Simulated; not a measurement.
# BaMg₂Sb₂ seen along its three axes

BaMg₂Sb₂, trigonal, space group P3̄m1 (No. 164), with a = 4.707 Å and c = 7.965 Å. This is the relaxed structure, by LDA.

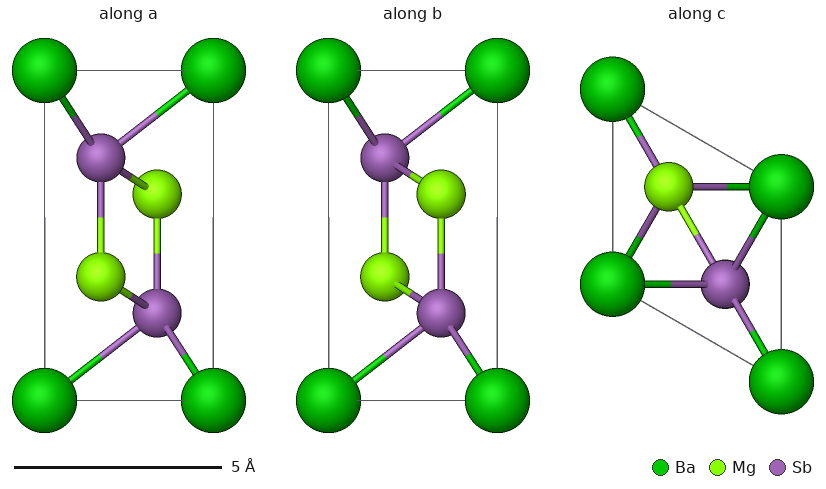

Down c the outline of the cell is a rhombus with angles of 60° and 120°, 4.71 Å on a side. The other two views show the cell's height c = 7.97 Å.

Atoms that lie behind one another merge in such a view: the 12 balls drawn show at 8 places down a, 8 places down b and 6 places down c.

The structure is taken as given: this run doesn't tell whether it is the form that the compound takes at room conditions.

Measured cost: 32 s on 1 thread of Arm Neoverse V2, shared host (cell relaxation, LDA, BaMg2Sb2, 5 atoms, k-mesh 7×7×4, cutoff 420 eV).
